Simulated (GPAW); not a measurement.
# Bands of TiSi₂ along high-symmetry lines

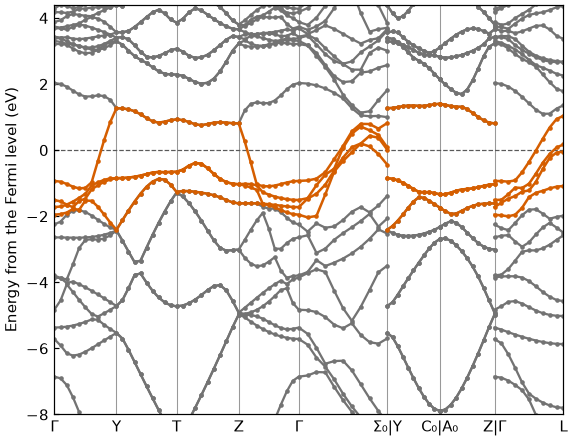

Zhiqinite (TiSi₂) (space group Fddd, No. 70); a = 4.773 Å, b = 8.236 Å and c = 8.523 Å. The plot shows bands calculated in GPAW with the PBE functional (a plane-wave cutoff of 420 eV and 10 × 10 × 10 k-points). Dots are the computed points. Zero is the Fermi level.

Four bands cross the Fermi level on these lines, so there is no gap. The lowest of them runs from −2.41 eV at Y to 0.20 eV between Σ₀ and Γ (about 30 % of the way from Σ₀). Another, higher up, runs from −1.73 eV at Γ to 0.43 eV between Σ₀ and Γ (about 20 % of the way from Σ₀).

Run time: 8.4 min on 2 MPI ranks of Arm Neoverse V1, shared host (GPAW, SCF and bands, PBE, TiSi2, 6 atoms, k-mesh 10×10×10, cutoff 420 eV, dense mesh 14×14×14).
